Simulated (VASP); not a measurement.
**Run report: In₂O₃, dielectric calculation (part 1 of 2)**

In₂O₃ (10 atoms in the cell), computed with Kohn-Sham DFT of a periodic cell, PBE, VASP PAW PBE potentials, recommended, no spin polarisation (VASP 6.6.1).

The structure derives from an entry of the Crystallography Open Database. It belongs to a series of runs on one base structure; here: grid = ENCUT=500 k=2x2x2 EDIFF=1e-08 PREC=Accurate LREAL=False SIGMA=0.01.

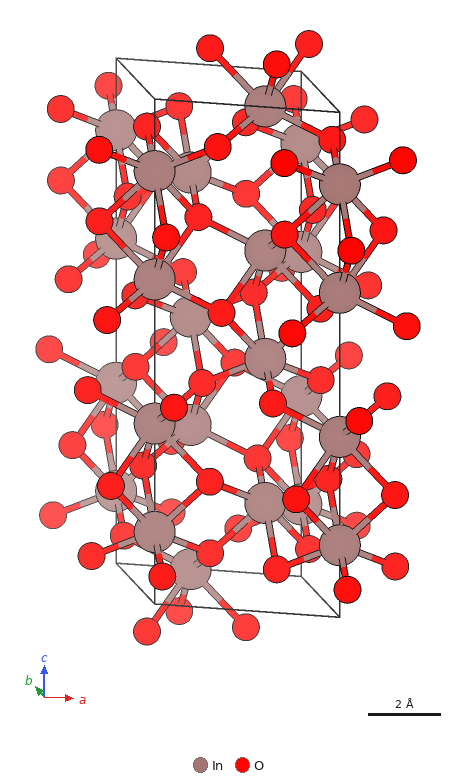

The input geometry (ball-and-stick view of the cell 3 times as large as that of the calculation, set on its symmetry axes, seen slightly off an axis; bonded neighbours outside the cell are drawn too).

INCAR
```
PREC = Accurate
ENCUT = 500
EDIFF = 1E-8
ISMEAR = 0
SIGMA = 0.01
LREAL = False
LASPH = True
NELM = 100
ALGO = Normal
ISIF = 2
LWAVE = False
LCHARG = False
GGA = PE
LEPSILON = True
```

KPOINTS
```
Automatic mesh
0
Gamma
  2 2 2
```

POSCAR
```
In2O3
1.0
    2.7435000000      1.5839604635      4.8366666667
   -2.7435000000      1.5839604635      4.8366666667
    0.0000000000     -3.1679209270      4.8366666667
In O
4 6
Direct
    0.8573100000      0.8573100000      0.8573100000
    0.6426900000      0.6426900000      0.6426900000
    0.1426900000      0.1426900000      0.1426900000
    0.3573100000      0.3573100000      0.3573100000
    0.0480000000      0.7500000000      0.4520000000
    0.7500000000      0.4520000000      0.0480000000
    0.4520000000      0.0480000000      0.7500000000
    0.9520000000      0.2500000000      0.5480000000
    0.2500000000      0.5480000000      0.9520000000
    0.5480000000      0.9520000000      0.2500000000
```

Run on 1 thread of Intel Xeon (Sapphire Rapids), 64 GiB of memory available, shared host.

Launched with:
```bash
cat potpaw_PBE.64/In_d/POTCAR potpaw_PBE.64/O/POTCAR > POTCAR
mpirun -np 1 vasp_std > vasp.out
```

OSZICAR
```
N       E                     dE             d eps       ncg     rms          rms(c)
DAV:   1     0.128783149247E+04    0.12878E+04   -0.41149E+04   448   0.241E+03
DAV:   2     0.194013159997E+03   -0.10938E+04   -0.10598E+04   448   0.664E+02
DAV:   3    -0.452180785142E+02   -0.23923E+03   -0.23385E+03   452   0.283E+02
DAV:   4    -0.649732780844E+02   -0.19755E+02   -0.19617E+02   568   0.866E+01
DAV:   5    -0.653287736206E+02   -0.35550E+00   -0.35501E+00   528   0.125E+01    0.229E+01
DAV:   6    -0.550439644893E+02    0.10285E+02   -0.45880E+01   648   0.653E+01    0.190E+01
DAV:   7    -0.552205529377E+02   -0.17659E+00   -0.37630E+00   456   0.112E+01    0.455E+00
DAV:   8    -0.551754111814E+02    0.45142E-01   -0.30313E-01   656   0.383E+00    0.263E+00
DAV:   9    -0.551619601126E+02    0.13451E-01   -0.69717E-02   640   0.299E+00    0.409E-01
DAV:  10    -0.551611041887E+02    0.85592E-03   -0.15542E-02   584   0.123E+00    0.948E-02
[... 153 further cycles ...]
RMM:  12    -0.285839060957E+01   -0.81319E-06   -0.42128E-05   746   0.197E-03    0.162E-03
RMM:  13    -0.285838710646E+01    0.35031E-05   -0.29057E-05   811   0.143E-03    0.101E-03
RMM:  14    -0.285837725645E+01    0.98500E-05   -0.32703E-05   721   0.124E-03    0.245E-04
RMM:  15    -0.285837465134E+01    0.26051E-05   -0.21899E-05   737   0.120E-03    0.639E-05
RMM:  16    -0.285837426723E+01    0.38411E-06   -0.21823E-05   583   0.114E-03    0.435E-05
RMM:  17    -0.285837332006E+01    0.94717E-06   -0.10407E-05   537   0.111E-03    0.773E-05
RMM:  18    -0.285837281193E+01    0.50813E-06   -0.10121E-05   480   0.110E-03    0.791E-05
RMM:  19    -0.285837289431E+01   -0.82379E-07   -0.52149E-06   494   0.109E-03    0.340E-05
RMM:  20    -0.285837273756E+01    0.15675E-06   -0.35211E-06   474   0.109E-03    0.102E-05
RMM:  21    -0.285837269859E+01    0.38973E-07   -0.18814E-06   470   0.109E-03    0.905E-06
```

Parts of OUTCAR
```
PREC = Accurate
   ENCUT = 500
   EDIFF = 1E-8
   ISMEAR = 0
   LREAL = False
   LASPH = True
   NELM = 100
   ISIF = 2
   GGA = PE
   LEPSILON = True

 Found      4 irreducible k-points:

 Following reciprocal coordinates:
            Coordinates               Weight
  0.000000  0.000000  0.000000      1.000000
  0.500000 -0.000000 -0.000000      3.000000
  0.500000  0.500000 -0.000000      3.000000
  0.500000  0.500000  0.500000      1.000000
   k-points           NKPTS =      4   k-points in BZ     NKDIM =      4   number of bands    NBANDS=     52
   number of dos      NEDOS =    301   number of ions     NIONS =     10
   total plane-waves  NPLWV =  74088
   dimension x,y,z NGX =    42 NGY =   42 NGZ =   42
   dimension x,y,z NGXF=    84 NGYF=   84 NGZF=   84
   ions per type =               4   6
   NGX,Y,Z   is equivalent  to a cutoff of  12.08, 12.08, 12.08 a.u.
   NGXF,Y,Z  is equivalent  to a cutoff of  24.15, 24.15, 24.15 a.u.
 SYSTEM =  unknown system
   PREC   = accura    normal or accurate (medium, high low for compatibility)
   ISTART =      0    job   : 0-new  1-cont  2-samecut
   ICHARG =      2    charge: 1-file 2-atom 10-const
   ISPIN  =      1    spin polarized calculation?
   LNONCOLLINEAR =      F non collinear calculations
   LSORBIT =      F    spin-orbit coupling
   LASPH  =      T    aspherical Exc in radial PAW
   ENCUT  =  500.0 eV  36.75 Ry    6.06 a.u.  10.54 10.54 10.54*2*pi/ulx,y,z
   NELM   =    100;   NELMIN=  2; NELMDL= -5     # of ELM steps
   EDIFF  = 0.1E-07   stopping-criterion for ELM
   LREAL  =      F    real-space projection
   EDIFFG = 0.1E-06   stopping-criterion for IOM
   NSW    =      0    number of steps for IOM
   IBRION =     -1    ionic relax: 0-MD 1-quasi-New 2-CG
   NFREE  =      0    steps in history (QN), initial steepest desc. (CG)
   ISIF   =      2    stress and relaxation
   ISYM   =      2    0-nonsym 1-usesym 2-fastsym
   POTIM  = 0.5000    time-step for ionic-motion
   TEBEG  =    0.0;   TEEND  =   0.0 temperature during run
   PSTRESS=    0.0 pullay stress
   NELECT =      88.0000    total number of electrons
   NUPDOWN=      -1.0000    fix difference up-down
   EMIN   =  10.00;   EMAX   =-10.00  energy-range for DOS
   EFERMI =   0.00;   METHOD = LEGACY
   ISMEAR =     0;   SIGMA  =   0.01  broadening in eV -4-tet -1-fermi 0-gaus
   EFERMI_NEDOS =   21; number of points for ismear=-14 and -15
   IALGO  =     38    algorithm
   IMIX   =      4    mixing-type and parameters
     AMIX     =   0.40;   BMIX     =  1.00
     AMIX_MAG =   1.60;   BMIX_MAG =  1.00
  volume/ion in A,a.u.               =      12.61        85.10
  Fermi-wavevector in a.u.,A,eV,Ry     =   1.452068  2.744010 28.687886  2.108500
  Thomas-Fermi vector in A             =   2.569492
   LORBIT       =      0    0 simple, 1 ext, 2 COOP (PROOUT), +10 PAW based schemes
   GGA     = PE    functional components
   LHFCALC =     F    Hartree Fock is set to
   AEXX    =    0.0000 exact exchange contribution
   IVDW    =     0    specifies the selected vdW correction
   LEPSILON=     T    determine dielectric tensor
   LRPA    =     F    only Hartree local field effects (RPA)
 non-spin polarized calculation
 Gauss-broadening in eV      SIGMA  =   0.01
  energy-cutoff  :      500.00
  volume of cell :      126.11
 maximum number of plane-waves:      3227
   NGX = 21   NGY = 21   NGZ = 21

--------------------------------------- Ionic step        1  -------------------------------------------

 number of electron      88.0000005 magnetization

 E-fermi :   5.7426     XC(G=0): -11.2315     alpha+bet :-14.2839

 val. band max:        5.6090081358   @ k =   0.5000   0.5000  -0.0000
 cond. band min:       6.9294468911   @ k =   0.0000   0.0000   0.0000
 fundamental gap:      1.3204387553
 Fermi energy:         5.7425609422

 k-point     1 :       0.0000    0.0000    0.0000
  band No.  band energies     occupation
      1     -11.9997      2.00000
      2     -11.1196      2.00000
      3     -11.1196      2.00000
      4     -10.8958      2.00000
      5     -10.8958      2.00000
      6     -10.7969      2.00000
      7      -6.7006      2.00000
      8      -6.7006      2.00000
      9      -6.5484      2.00000
     10      -6.5484      2.00000
     11      -6.5466      2.00000
     12      -6.4206      2.00000
     13      -6.3861      2.00000
     14      -6.3861      2.00000
     15      -6.3425      2.00000
     16      -6.3425      2.00000
     17      -6.2887      2.00000
     18      -6.2887      2.00000
     19      -6.1838      2.00000
     20      -6.1675      2.00000
     21      -6.1675      2.00000
     22      -6.1644      2.00000
     23      -5.8610      2.00000
     24      -5.8610      2.00000
     25      -5.1414      2.00000
     26      -5.1414      2.00000
     27      -0.0240      2.00000
     28       0.3576      2.00000
     29       1.5959      2.00000
     30       1.5959      2.00000
     31       2.3362      2.00000
     32       2.6123      2.00000
     33       3.0025      2.00000
     34       3.0025      2.00000
     35       3.1320      2.00000
     36       4.8742      2.00000
     37       4.8742      2.00000
     38       5.1745      2.00000
     39       5.2705      2.00000
     40       5.2705      2.00000
     41       5.3780      2.00000
     42       5.3780      2.00000
     43       5.6050      2.00000
     44       5.6050      2.00000
     45       6.9294      0.00000
     46      11.2347      0.00000
     47      11.9354      0.00000
     48      12.9962      0.00000
     49      14.8586      0.00000
     50      14.8725      0.00000
     51      14.8725      0.00000
     52      15.1816      0.00000

 k-point     2 :       0.5000   -0.0000   -0.0000
  band No.  band energies     occupation
      1     -11.4302      2.00000
      2     -11.4302      2.00000
      3     -11.0252      2.00000
      4     -11.0252      2.00000
      5     -10.9794      2.00000
      6     -10.9794      2.00000
      7      -6.6416      2.00000
      8      -6.6416      2.00000
      9      -6.5130      2.00000
     10      -6.5130      2.00000
     11      -6.4645      2.00000
     12      -6.4645      2.00000
     13      -6.4411      2.00000
     14      -6.4411      2.00000
     15      -6.3423      2.00000
     16      -6.3423      2.00000
     17      -6.2867      2.00000
     18      -6.2867      2.00000
     19      -6.1645      2.00000
     20      -6.1645      2.00000
     21      -6.1546      2.00000
     22      -6.1546      2.00000
     23      -5.7352      2.00000
     24      -5.7352      2.00000
     25      -5.5343      2.00000
     26      -5.5343      2.00000
     27       0.5344      2.00000
     28       0.5344      2.00000
     29       1.3389      2.00000
     30       1.3389      2.00000
     31       2.8304      2.00000
     32       2.8304      2.00000
     33       3.3659      2.00000
     34       3.3659      2.00000
     35       4.1472      2.00000
     36       4.1472      2.00000
     37       4.6844      2.00000
     38       4.6844      2.00000
     39       4.7321      2.00000
     40       4.7321      2.00000
     41       4.8933      2.00000
     42       4.8933      2.00000
     43       5.5830      2.00000
     44       5.5830      2.00000
     45      10.6309      0.00000
     46      10.6309      0.00000
     47      11.5616      0.00000
     48      11.5616      0.00000
     49      14.0827      0.00000
     50      14.0827      0.00000
     51      14.8669      0.00000
     52      14.8669      0.00000

 k-point     3 :       0.5000    0.5000   -0.0000
  band No.  band energies     occupation
      1     -11.5607      2.00000
      2     -11.2957      2.00000
      3     -11.1424      2.00000
      4     -10.9978      2.00000
      5     -10.9893      2.00000
      6     -10.8007      2.00000
      7      -6.6658      2.00000
      8      -6.6144      2.00000
      9      -6.5808      2.00000
     10      -6.5590      2.00000
     11      -6.5408      2.00000
     12      -6.4957      2.00000
     13      -6.4793      2.00000
     14      -6.4785      2.00000
     15      -6.4178      2.00000
     16      -6.2824      2.00000
     17      -6.2634      2.00000
     18      -6.2406      2.00000
     19      -6.2362      2.00000
     20      -6.1381      2.00000
     21      -6.1226      2.00000
     22      -6.0810      2.00000
     23      -6.0136      2.00000
     24      -5.9782      2.00000
     25      -5.5607      2.00000
     26      -5.0171      2.00000
     27       0.5969      2.00000
     28       1.1360      2.00000
     29       1.8604      2.00000
     30       1.8973      2.00000
     31       2.3009      2.00000
     32       2.7491      2.00000
     33       2.7613      2.00000
     34       3.3800      2.00000
     35       3.4402      2.00000
     36       3.6613      2.00000
     37       4.5341      2.00000
     38       4.6361      2.00000
     39       4.6386      2.00000
     40       4.7816      2.00000
     41       5.0937      2.00000
     42       5.3100      2.00000
     43       5.5632      2.00000
     44       5.6090      2.00000
     45      10.8641      0.00000
     46      11.1900      0.00000
     47      12.1466      0.00000
     48      12.2567      0.00000
     49      13.0031      0.00000
     50      13.4468      0.00000
     51      13.9870      0.00000
```
